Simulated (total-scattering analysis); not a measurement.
# Fcc Au from 100 to 1820 K: peaks of G(r) and thermal motion

500 atoms of fcc Au were heated step by step at zero pressure. The method: classical molecular dynamics, EAM universal-3 functions (Foiles, Baskes and Daw, Phys. Rev. B 33, 7983 (1986)). On the left stands the X-ray G(r) at four temperatures, each an average over 5.2 ps, on the right the mean square displacement along one direction.

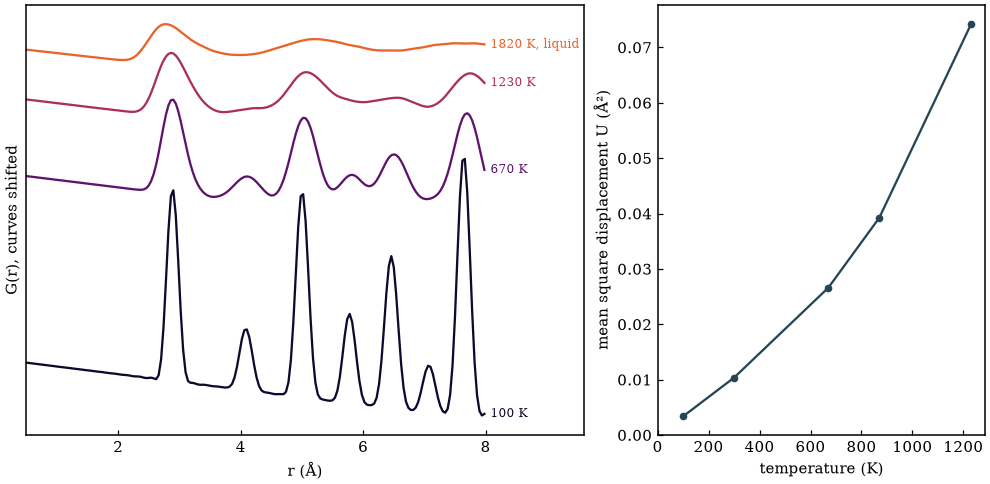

The peaks of G(r) are the distances between atoms; small ripples between them can come from the limited range of Q. Heating makes them wider and lower, since every atom swings further: U of Au grows from 0.010 Å² at 300 K to 0.074 Å² at 1230 K. Over that range T rises 4.1-fold and U 7.2-fold, more than in proportion, since the vibrations aren't quite harmonic. The motion is classical, so U goes to zero with the temperature; real atoms keep their zero-point motion. The crystal still holds at 1230 K, and the run at 1820 K is liquid. The melting point can't be read off from that: a small perfect crystal without a surface overheats, so it may even lie below 1230 K.

Values given without a source come from calculations.

The run (LAMMPS, dynamics of 29001 steps in all, Au, 500 atoms) took 13 s on 1 thread of Arm Neoverse V2, shared host.
